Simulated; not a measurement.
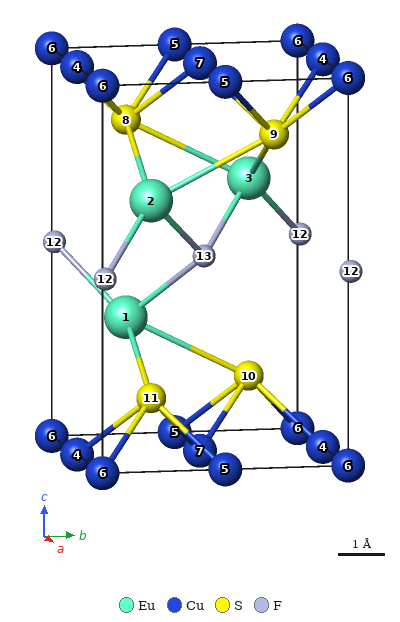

Fig. 1: The structure as given in the input (ball-and-stick view of the cell of the calculation, seen slightly off an axis; atoms are numbered from 1 in the order of the input). An atom can appear more than once, as a periodic image.

# Eu₃Cu₄S₄F₂: geometry relaxation (part 1 of 3)

Eu₃Cu₄S₄F₂ (defect cell, 13 atoms in the cell), computed with DFT PBEsol+U, scalar-relativistic, plane waves, PAW, Ueff = 5 eV on Eu f; Ueff = 4 eV on Cu d, spin-polarised.

The structure derives from an entry of the Crystallography Open Database. It belongs to a series of runs on one base structure; here: V_Eu+V_F+V_F, charge +0, atoms relaxed at the host's cell. Figures and captions count atoms from 1; the log counts them from 0 in places.

**Output**
```
Eu: projections on atomic orbitals take those of the free atom [Kr 4d10] 4f7 5s2 5p6 5d0 6s2, of charge +0.00 (hamiltonian.pseudopotentials.projection_atoms); the dataset's partial waves leave at most 1.0e-3 of an orbital's norm unspanned inside its sphere
Cu: projections on atomic orbitals take those of the free atom [Ne] 3s2 3p6 3d10 4s1, of charge +0.00 (hamiltonian.pseudopotentials.projection_atoms); the dataset's partial waves leave at most 2.0e-6 of an orbital's norm unspanned inside its sphere
S: projections on atomic orbitals take those of the free atom [Ne] 3s2 3p4, of charge +0.00 (hamiltonian.pseudopotentials.projection_atoms); the dataset's partial waves leave at most 1.6e-7 of an orbital's norm unspanned inside its sphere
F: projections on atomic orbitals take those of the free atom [He] 2s2 2p5, of charge +0.00 (hamiltonian.pseudopotentials.projection_atoms); the dataset's partial waves leave at most 1.6e-8 of an orbital's norm unspanned inside its sphere
Engine: dft, x86_64-unknown-linux-gnu
Pseudopotentials: kind: paw
Pseudopotential: Eu, paw, valence charge 17, recommended cutoff 420 eV (normal), Eu.paw
Pseudopotential: Cu, paw, valence charge 19, recommended cutoff 420 eV (normal), Cu.paw
Pseudopotential: S, paw, valence charge 6, recommended cutoff 420 eV (normal), S.paw
Pseudopotential: F, paw, valence charge 7, recommended cutoff 420 eV (normal), F.paw
Functional definition: PBEsol
  exchange = pbesol_x
  correlation = pbesol_c
Crystal: 13 atoms, lattice volume = 258.791 Å³
Basis set: ecut = 420 eV, 5025 PW (Γ), exchange–correlation on 80×80×120 points (8 copies of the dense FFT grid, shifted against one another)
Bands: 113, of which v1, the nominal top of the filled ones, is band 83 counted from 1 (82 counted from 0)
Symmetry: 1 space group operations
Space group: P1 (ITA 1), of the structure as read, at distance tolerance 6.4e-5 Å
Magnetic group: BNS 1.1 (UNI 1), of the structure as read, at distance tolerance 6.4e-5 Å
k-points: 9 of 18 (time reversal used)
Non-local potential: Eu, projectors of the file, l = 0: 3, l = 1: 2, l = 2: 2, l = 3: 3
Non-local potential: Cu, projectors of the file, l = 0: 3, l = 1: 2, l = 2: 3, l = 3: 1
Non-local potential: S, projectors of the file, l = 0: 2, l = 1: 2, l = 2: 2
Non-local potential: F, projectors of the file, l = 0: 2, l = 1: 2, l = 2: 1
PAW form: soft (Blöchl's): semilocal exchange-correlation on the pseudo side does not see the compensation charge
PAW frozen core: Eu, regenerated for the run's functional, and the local potential with it (the file was generated under x = pbe(κ = 0.804, μ = 0.2195149727645171), c = pbe(β = 0.06672455060314922))
PAW frozen core: Cu, regenerated for the run's functional, and the local potential with it (the file was generated under x = pbe(κ = 0.804, μ = 0.2195149727645171), c = pbe(β = 0.06672455060314922))
PAW frozen core: S, regenerated for the run's functional, and the local potential with it (the file was generated under x = pbe(κ = 0.804, μ = 0.2195149727645171), c = pbe(β = 0.06672455060314922))
PAW frozen core: F, regenerated for the run's functional, and the local potential with it (the file was generated under x = pbe(κ = 0.804, μ = 0.2195149727645171), c = pbe(β = 0.06672455060314922))
PAW one-centre angular grid: Eu, 590 points (default); XC on 64 Gauss nodes
PAW one-centre angular grid: Cu, 590 points (default); XC on 64 Gauss nodes
PAW one-centre angular grid: S, 110 points (default); XC on 64 Gauss nodes
PAW one-centre angular grid: F, 110 points (default); XC on 64 Gauss nodes
Initial density: superposition of atomic densities (chi_scale 0.1, normalization cell, long waves kept whole (reshape's long-wave potential 3.97 eV rms))
Starting moments: Σ|m| = 22.14 μB on 3 of 13 sites
Initial wavefunctions: pseudopotential atomic-orbital guess
Functional: x = pbesol(κ = 0.804, μ = 0.12345679012345678), c = pbesol(β = 0.046)
SCF iter   1: F=—  HF=-57601.915206 eV  |F-HF|=—  |Δ(HF+E_count)|=         —  Δρ=2.85e-1 (↑2.85e-1 ↓2.63e-1)  dr2=1.36e3  dr2_m=7.40e1  M=21.341 μB ∫|m|=21.450 μB  β_m=1.00  ethr=3.10e-3  ⟨swp⟩=9.9  Hψ=10455  notcnv=0  defer=4
preconditioner: auto → Kerker (q_TF=auto, 2.531 Å⁻¹)  [metal: Δε(μ)=0.017 eV  Ē_g=14.214 eV  σ=0.020 eV  W_gap=0.41  n_scr=66 (ndim 8)  ℏωp=26.0 eV  f_vac=0.061  D(μ)=21.20/eV (n_scr^D=246)]
spin=Collinear: Kerker preconditioning applied to the charge; magnetization (m = ρ↑ − ρ↓) channel mixes plain (no charge-response kernel on spin).
SCF iter   2: F=—  HF=-57503.699815 eV  |F-HF|=—  |Δ(HF+E_count)|=    9.82e1  Δρ=6.97e-2 (↑6.97e-2 ↓6.83e-2)  dr2=1.19e2  dr2_m=2.75e-1  M=20.558 μB ∫|m|=20.633 μB  β_m=0.30  ethr=3.10e-3  ⟨swp⟩=5.3  Hψ=7429  notcnv=0  defer=264
SCF iter   3: F=—  HF=-57506.741207 eV  |F-HF|=—  |Δ(HF+E_count)|=    3.04e0  Δρ=4.93e-2 (↑4.93e-2 ↓3.29e-2)  dr2=6.54e1  dr2_m=1.16e0  M=21.000 μB ∫|m|=21.165 μB  β_m=1.00  ethr=3.10e-3  ⟨swp⟩=3.7  Hψ=4382  notcnv=0  defer=282
SCF iter   4: F=—  HF=-57504.606963 eV  |F-HF|=—  |Δ(HF+E_count)|=    2.13e0  Δρ=4.55e-2 (↑4.55e-2 ↓2.54e-2)  dr2=6.09e1  dr2_m=7.83e-1  M=20.772 μB ∫|m|=21.002 μB  β_m=0.30  ethr=3.10e-3  ⟨swp⟩=4.7  Hψ=4536  notcnv=0  defer=264
SCF iter   5: F=—  HF=-57504.464159 eV  |F-HF|=—  |Δ(HF+E_count)|=   1.43e-1  Δρ=3.96e-2 (↑3.96e-2 ↓3.54e-2)  dr2=3.25e1  dr2_m=1.68e-1  M=21.000 μB ∫|m|=21.326 μB  β_m=1.00  ethr=3.10e-3  ⟨swp⟩=5.3  Hψ=4288  notcnv=0  defer=266
SCF iter   6: F=—  HF=-57502.168871 eV  |F-HF|=—  |Δ(HF+E_count)|=    2.30e0  Δρ=2.10e-2 (↑2.10e-2 ↓1.95e-2)  dr2=1.31e1  dr2_m=4.31e-2  M=21.000 μB ∫|m|=21.343 μB  β_m=1.00  ethr=3.10e-3  ⟨swp⟩=5.1  Hψ=4261  notcnv=0  defer=281
SCF iter   7: F=—  HF=-57499.908236 eV  |F-HF|=—  |Δ(HF+E_count)|=    2.26e0  Δρ=1.70e-2 (↑1.70e-2 ↓1.35e-2)  dr2=3.35e0  dr2_m=2.69e-2  M=21.000 μB ∫|m|=21.441 μB  β_m=0.30  ethr=3.10e-3  ⟨swp⟩=7.1  Hψ=4473  notcnv=0  defer=278
Mixer restart at iter 7: flushing history
spin-set hold released at iteration 7 (site moments contracting): the magnetisation degrees of freedom join the quasi-Newton model from the next iteration; the mixer history was flushed
SCF iter   8: F=—  HF=-57500.143361 eV  |F-HF|=—  |Δ(HF+E_count)|=   2.35e-1  Δρ=1.14e-2 (↑1.14e-2 ↓9.77e-3)  dr2=2.02e0  dr2_m=9.26e-3  M=21.000 μB ∫|m|=21.438 μB  β_m=0.65  ethr=2.03e-3  ⟨swp⟩=2.0  Hψ=2611  notcnv=0  defer=278
SCF iter   9: F=—  HF=-57500.474410 eV  |F-HF|=—  |Δ(HF+E_count)|=   3.31e-1  Δρ=7.00e-3 (↑7.00e-3 ↓4.45e-3)  dr2=7.46e-1  dr2_m=1.98e-2  M=21.000 μB ∫|m|=21.420 μB  β_m=0.60  ethr=1.22e-3  ⟨swp⟩=5.6  Hψ=3608  notcnv=0  defer=278
SCF iter  10: F=—  HF=-57500.416603 eV  |F-HF|=—  |Δ(HF+E_count)|=   5.78e-2  Δρ=5.32e-3 (↑5.32e-3 ↓5.22e-3)  dr2=6.87e-1  dr2_m=3.06e-4  M=21.000 μB ∫|m|=21.425 μB  β_m=0.79  ethr=4.52e-4  ⟨swp⟩=2.6  Hψ=3272  notcnv=0  defer=278
SCF iter  11: F=—  HF=-57500.450101 eV  |F-HF|=—  |Δ(HF+E_count)|=   3.35e-2  Δρ=6.73e-3 (↑6.73e-3 ↓5.23e-3)  dr2=4.49e-1  dr2_m=8.62e-3  M=21.000 μB ∫|m|=21.460 μB  β_m=0.59  ethr=4.16e-4  ⟨swp⟩=5.1  Hψ=3104  notcnv=0  defer=278
SCF iter  12: F=—  HF=-57500.345990 eV  |F-HF|=—  |Δ(HF+E_count)|=   1.04e-1  Δρ=1.73e-3 (↑1.73e-3 ↓1.47e-3)  dr2=1.52e-1  dr2_m=6.12e-4  M=21.000 μB ∫|m|=21.445 μB  β_m=0.80  ethr=2.72e-4  ⟨swp⟩=4.5  Hψ=3502  notcnv=0  defer=278
SCF iter  13: F=—  HF=-57500.338565 eV  |F-HF|=—  |Δ(HF+E_count)|=   7.43e-3  Δρ=1.06e-3 (↑1.06e-3 ↓8.55e-4)  dr2=4.93e-2  dr2_m=2.19e-4  M=21.000 μB ∫|m|=21.450 μB  β_m=0.78  ethr=9.24e-5  ⟨swp⟩=5.6  Hψ=2485  notcnv=0  defer=281
SCF iter  14: F=—  HF=-57500.334751 eV  |F-HF|=—  |Δ(HF+E_count)|=   3.81e-3  Δρ=6.73e-4 (↑6.73e-4 ↓4.11e-4)  dr2=7.28e-3  dr2_m=1.48e-4  M=21.000 μB ∫|m|=21.461 μB  β_m=0.75  ethr=2.99e-5  ⟨swp⟩=5.6  Hψ=3873  notcnv=0  defer=278
SCF iter  15: F=—  HF=-57500.333889 eV  |F-HF|=—  |Δ(HF+E_count)|=   8.62e-4  Δρ=4.27e-4 (↑4.27e-4 ↓3.06e-4)  dr2=1.95e-3  dr2_m=6.19e-5  M=21.000 μB ∫|m|=21.465 μB  β_m=0.69  ethr=4.41e-6  ⟨swp⟩=3.7  Hψ=3528  notcnv=0  defer=278
SCF iter  16: F=—  HF=-57500.333686 eV  |F-HF|=—  |Δ(HF+E_count)|=   2.03e-4  Δρ=2.28e-4 (↑2.28e-4 ↓2.22e-4)  dr2=7.87e-4  dr2_m=2.87e-6  M=21.000 μB ∫|m|=21.466 μB  β_m=0.78  ethr=1.18e-6  ⟨swp⟩=3.6  Hψ=3401  notcnv=0  defer=278
SCF iter  17: F=—  HF=-57500.333778 eV  |F-HF|=—  |Δ(HF+E_count)|=   9.20e-5  Δρ=3.12e-4 (↑3.12e-4 ↓3.04e-4)  dr2=7.44e-4  dr2_m=3.92e-7  M=21.000 μB ∫|m|=21.468 μB  β_m=0.59  ethr=4.77e-7  ⟨swp⟩=2.0  Hψ=3266  notcnv=0  defer=278
SCF iter  18: F=—  HF=-57500.333611 eV  |F-HF|=—  |Δ(HF+E_count)|=   1.67e-4  Δρ=6.25e-5 (↑6.25e-5 ↓5.74e-5)  dr2=8.28e-5  dr2_m=5.36e-7  M=21.000 μB ∫|m|=21.469 μB  β_m=0.59  ethr=4.51e-7  ⟨swp⟩=2.0  Hψ=3218  notcnv=0  defer=278
SCF iter  19: F=—  HF=-57500.333617 eV  |F-HF|=—  |Δ(HF+E_count)|=   6.55e-6  Δρ=3.63e-5 (↑3.63e-5 ↓3.49e-5)  dr2=4.77e-5  dr2_m=1.38e-7  M=21.000 μB ∫|m|=21.469 μB  β_m=0.80  ethr=5.02e-8  ⟨swp⟩=2.1  Hψ=2443  notcnv=0  defer=278
SCF iter  20: F=—  HF=-57500.333631 eV  |F-HF|=—  |Δ(HF+E_count)|=   1.35e-5  Δρ=4.81e-5 (↑4.81e-5 ↓3.94e-5)  dr2=2.54e-5  dr2_m=3.26e-7  M=21.000 μB ∫|m|=21.469 μB  β_m=0.68  ethr=2.89e-8  ⟨swp⟩=2.0  Hψ=2680  notcnv=0  defer=278
SCF iter  21: F=-57500.333627 eV  HF=-57500.333630 eV  |F-HF|=3.25e-6  |Δ(HF+E_count)|=   1.06e-6  Δρ=1.80e-5 (↑1.80e-5 ↓1.42e-5)  dr2=8.47e-6  dr2_m=8.87e-8  M=21.000 μB ∫|m|=21.469 μB  ethr=1.36e-8  ⟨swp⟩=24.3  Hψ=26331  notcnv=0
SCF 1 converged in 21 iterations: F = -57500.333627 eV  dr2 = 8.47e-6
  greatest PAW one-centre occupation: 1.000 electrons in one spin orbital (limit 2), on the Eu atom at site 2 (counted from 0), in its partial waves of l = 0
relax step   1: F+E_penalty+E_count = -57500.33362666 eV  Δ(F+E_penalty+E_count) = +0.000e0 eV  max|allowed force component| = 1.165e0 eV/Å  Δτ_max = 0.0000 Å  (21 SCF iters, dr2 threshold 2.25e-5 eV, accepted)
Initial density: handed on by an earlier stage of this run
Starting moments: Σ|m| = 22.14 μB on 3 of 13 sites; this step starts from the density that it was given
Initial wavefunctions: those handed on with the density
iter 1 solved again at ethr=6.34e-4 eV; its pass at ethr=3.10e-3 eV (dr2=1.05e0 eV) is discarded
SCF iter   1: F=—  HF=-57493.412024 eV  |F-HF|=—  |Δ(HF+E_count)|=         —  Δρ=8.09e-2 (↑8.09e-2 ↓6.17e-2)  dr2=1.04e0  dr2_m=1.19e1  M=21.000 μB ∫|m|=21.422 μB  β_m=0.30  ethr=6.34e-4  ⟨swp⟩=1.0  Hψ=9068  notcnv=0  defer=287
preconditioner: auto → Resta (q_TF=auto, 2.531 Å⁻¹)  ε∞=5.6  [insulator: Δε(μ)=0.684 eV  Ē_g=12.081 eV  σ=0.020 eV  W_gap=1.00  n_scr=66 (ndim 8)  ℏωp=26.0 eV  f_vac=0.155  D(μ)=0.00/eV (n_scr^D=0)  ε∞_Penn≈5.6]
spin=Collinear: Resta preconditioning applied to the charge; magnetization (m = ρ↑ − ρ↓) channel mixes plain (no charge-response kernel on spin).
SCF iter   2: F=—  HF=-57497.124990 eV  |F-HF|=—  |Δ(HF+E_count)|=    3.71e0  Δρ=5.77e-2 (↑5.77e-2 ↓4.54e-2)  dr2=4.03e-1  dr2_m=6.22e0  M=21.000 μB ∫|m|=21.423 μB  β_m=0.65  ethr=6.33e-4  ⟨swp⟩=2.5  Hψ=3757  notcnv=0  defer=287
SCF iter   3: F=—  HF=-57500.774002 eV  |F-HF|=—  |Δ(HF+E_count)|=    3.65e0  Δρ=4.04e-3 (↑4.04e-3 ↓3.46e-3)  dr2=7.04e-2  dr2_m=7.87e-3  M=21.000 μB ∫|m|=21.410 μB  β_m=0.62  ethr=2.44e-4  ⟨swp⟩=3.7  Hψ=5326  notcnv=0  defer=287
SCF iter   4: F=—  HF=-57500.763571 eV  |F-HF|=—  |Δ(HF+E_count)|=   1.04e-2  Δρ=2.67e-3 (↑2.67e-3 ↓2.60e-3)  dr2=4.16e-2  dr2_m=8.87e-4  M=21.000 μB ∫|m|=21.408 μB  β_m=0.53  ethr=4.27e-5  ⟨swp⟩=3.2  Hψ=4121  notcnv=0  defer=284
SCF iter   5: F=—  HF=-57500.753772 eV  |F-HF|=—  |Δ(HF+E_count)|=   9.80e-3  Δρ=8.53e-4 (↑8.53e-4 ↓6.95e-4)  dr2=3.61e-3  dr2_m=4.44e-4  M=21.000 μB ∫|m|=21.412 μB  β_m=0.51  ethr=2.52e-5  ⟨swp⟩=2.2  Hψ=3061  notcnv=0  defer=283
SCF iter   6: F=—  HF=-57500.752791 eV  |F-HF|=—  |Δ(HF+E_count)|=   9.81e-4  Δρ=3.35e-4 (↑2.98e-4 ↓3.35e-4)  dr2=1.02e-3  dr2_m=5.55e-5  M=21.000 μB ∫|m|=21.410 μB  β_m=0.68  ethr=2.19e-6  ⟨swp⟩=2.0  Hψ=3155  notcnv=0  defer=283
SCF iter   7: F=—  HF=-57500.752928 eV  |F-HF|=—  |Δ(HF+E_count)|=   1.37e-4  Δρ=1.01e-4 (↑1.01e-4 ↓8.40e-5)  dr2=2.13e-4  dr2_m=1.15e-6  M=21.000 μB ∫|m|=21.411 μB  β_m=0.84  ethr=6.20e-7  ⟨swp⟩=2.0  Hψ=3021  notcnv=0  defer=283
SCF iter   8: F=—  HF=-57500.753076 eV  |F-HF|=—  |Δ(HF+E_count)|=   1.49e-4  Δρ=1.23e-4 (↑1.23e-4 ↓1.17e-4)  dr2=1.24e-4  dr2_m=5.73e-7  M=21.000 μB ∫|m|=21.411 μB  β_m=0.73  ethr=1.29e-7  ⟨swp⟩=2.0  Hψ=2921  notcnv=0  defer=283
SCF iter   9: F=-57500.753079 eV  HF=-57500.753113 eV  |F-HF|=3.39e-5  |Δ(HF+E_count)|=   3.68e-5  Δρ=7.83e-5 (↑7.83e-5 ↓7.41e-5)  dr2=3.93e-5  dr2_m=1.78e-7  M=21.000 μB ∫|m|=21.411 μB  ethr=5.14e-8  ⟨swp⟩=20.0  Hψ=22414  notcnv=0
SCF 2 converged in 9 iterations: F = -57500.753079 eV  dr2 = 3.93e-5
[... from here on the iterations of each SCF are left out, up to the last one ...]
relax step   2: F+E_penalty+E_count = -57500.75307933 eV  Δ(F+E_penalty+E_count) = -4.195e-1 eV  max|allowed force component| = 5.106e-1 eV/Å  Δτ_max = 0.1948 Å  (9 SCF iters, dr2 threshold 8.49e-5 eV, accepted)
preconditioner: auto → Resta (q_TF=auto, 2.531 Å⁻¹)  ε∞=5.6  [insulator: Δε(μ)=0.820 eV  Ē_g=12.166 eV  σ=0.020 eV  W_gap=1.00  n_scr=66 (ndim 8)  ℏωp=26.0 eV  f_vac=0.165  D(μ)=0.00/eV (n_scr^D=0)  ε∞_Penn≈5.6]
spin=Collinear: Resta preconditioning applied to the charge; magnetization (m = ρ↑ − ρ↓) channel mixes plain (no charge-response kernel on spin).
SCF 3 converged in 9 iterations: F = -57500.930261 eV  dr2 = 7.70e-6
relax step   3: F+E_penalty+E_count = -57500.93026137 eV  Δ(F+E_penalty+E_count) = -1.772e-1 eV  max|allowed force component| = 4.051e-1 eV/Å  Δτ_max = 0.1952 Å  (9 SCF iters, dr2 threshold 1.63e-5 eV, accepted)
preconditioner: auto → Resta (q_TF=auto, 2.531 Å⁻¹)  ε∞=5.6  [insulator: Δε(μ)=0.825 eV  Ē_g=12.177 eV  σ=0.020 eV  W_gap=1.00  n_scr=66 (ndim 8)  ℏωp=26.0 eV  f_vac=0.160  D(μ)=0.00/eV (n_scr^D=0)  ε∞_Penn≈5.6]
spin=Collinear: Resta preconditioning applied to the charge; magnetization (m = ρ↑ − ρ↓) channel mixes plain (no charge-response kernel on spin).
SCF 4 converged in 7 iterations: F = -57501.008973 eV  dr2 = 1.67e-5
relax step   4: F+E_penalty+E_count = -57501.00897255 eV  Δ(F+E_penalty+E_count) = -7.871e-2 eV  max|allowed force component| = 1.452e-1 eV/Å  Δτ_max = 0.0869 Å  (7 SCF iters, dr2 threshold 3.15e-5 eV, accepted)
preconditioner: auto → Resta (q_TF=auto, 2.531 Å⁻¹)  ε∞=5.6  [insulator: Δε(μ)=0.861 eV  Ē_g=12.188 eV  σ=0.020 eV  W_gap=1.00  n_scr=66 (ndim 8)  ℏωp=26.0 eV  f_vac=0.160  D(μ)=0.00/eV (n_scr^D=0)  ε∞_Penn≈5.6]
spin=Collinear: Resta preconditioning applied to the charge; magnetization (m = ρ↑ − ρ↓) channel mixes plain (no charge-response kernel on spin).
SCF 5 converged in 8 iterations: F = -57501.017595 eV  dr2 = 1.48e-6
  greatest PAW one-centre occupation: 1.000 electrons in one spin orbital (limit 2), on the Eu atom at site 1 (counted from 0), in its partial waves of l = 0
relax step   5: F+E_penalty+E_count = -57501.01759493 eV  Δ(F+E_penalty+E_count) = -8.622e-3 eV  max|allowed force component| = 3.096e-2 eV/Å  Δτ_max = 0.0406 Å  (8 SCF iters, dr2 threshold 2.71e-6 eV, accepted)
```

Time and hardware: the PBEsol+U relaxation behind this (13 atoms in its input) took 44 s on 8 threads of Intel Xeon 6975P-C (Granite Rapids), with a peak memory of 1.7 GiB. The command was `dft run input.yaml --threads 8 --pin off --max-ram 14336MiB --backend cpu --events-out ev --progress --plain --runs-dir out`. The machine was shared with other jobs. The program was a development build.
